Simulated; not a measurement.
# Structure of CaF₂

CaF₂ in the cubic space group Fm3̄m; a = 5.510 Å. The picture shows the structure after relaxing cell and atoms with PBE.

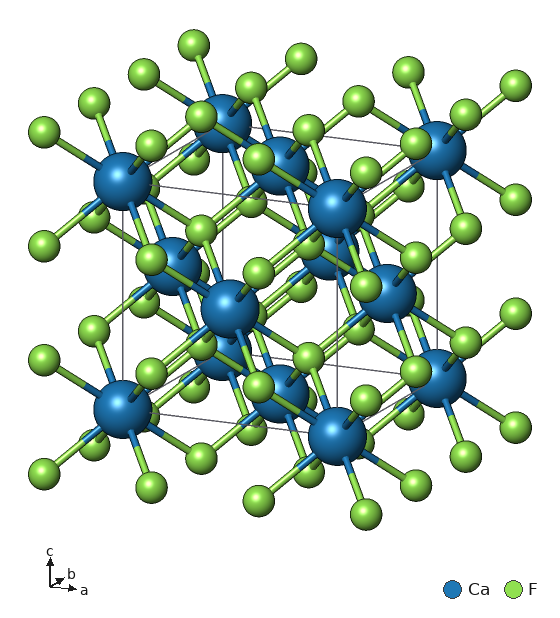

Thin lines mark the conventional cell. Atoms beyond the cell are drawn where they complete the neighbours of those inside.

## Read from the plot

1. By how many F atoms is Ca surrounded, and in which shape?
2. And seen from F: to which atoms is it bound?
3. Which formula do these two numbers give?

## Answers

1. Eight F, at the corners of a regular cube, 2.39 Å away.
2. To four Ca.
3. Each Ca has 8 bonds to F and each F has 4 to Ca, so there are 8/4 = 2 F for each Ca: CaF₂.

Measured cost: 2.1 s on 4 threads of Arm Neoverse V2, shared host (cell relaxation, PBE, CaF2, 3 atoms, k-mesh 9×9×9, cutoff 420 eV).
